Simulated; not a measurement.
# Structure of EuCo₂As₂

EuCo₂As₂ in the tetragonal space group I4/mmm; a = 3.922 Å and c = 9.947 Å. Cell and atoms were relaxed with PBEsol with D3(BJ) dispersion.

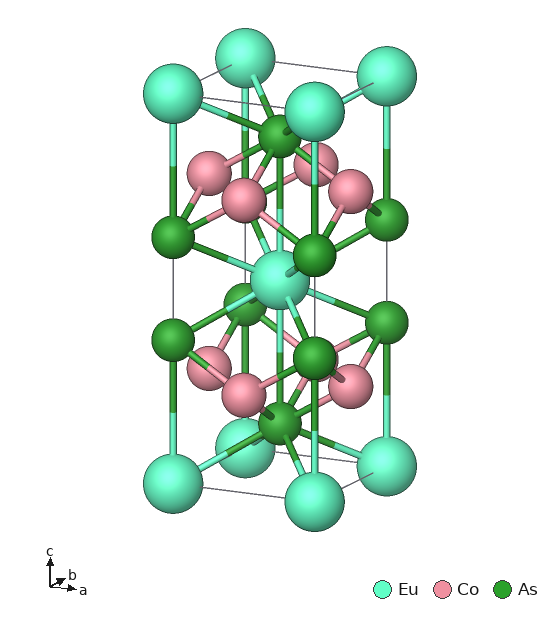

An atom on a face belongs half to this cell, one on an edge a quarter and one at a corner an eighth, since the neighbouring cells share it. That gives:

| element | place | drawn | share of each | atoms |
| --- | --- | --- | --- | --- |
| Eu | at a corner | 8 | 1/8 | 1 |
| Eu | inside | 1 | 1 | 1 |
| Co | on a face | 8 | 1/2 | 4 |
| As | on an edge | 8 | 1/4 | 2 |
| As | inside | 2 | 1 | 2 |

So the cell holds 2 Eu, 4 Co and 4 As, which is two formula units of EuCo₂As₂.

Its volume is 153.00 Å³ and the atoms in it weigh 839.35 u, so the density is 839.35 × 1.6605 / 153.00 = 9.11 g/cm³.

Cost of the run (cell relaxation, PBEsol+D3(BJ), spin-polarised, EuCo2As2, 5 atoms, k-mesh 10×10×10, cutoff 420 eV): 57 s of wall time on 8 threads of Intel Xeon 6975P-C (Granite Rapids), shared host.
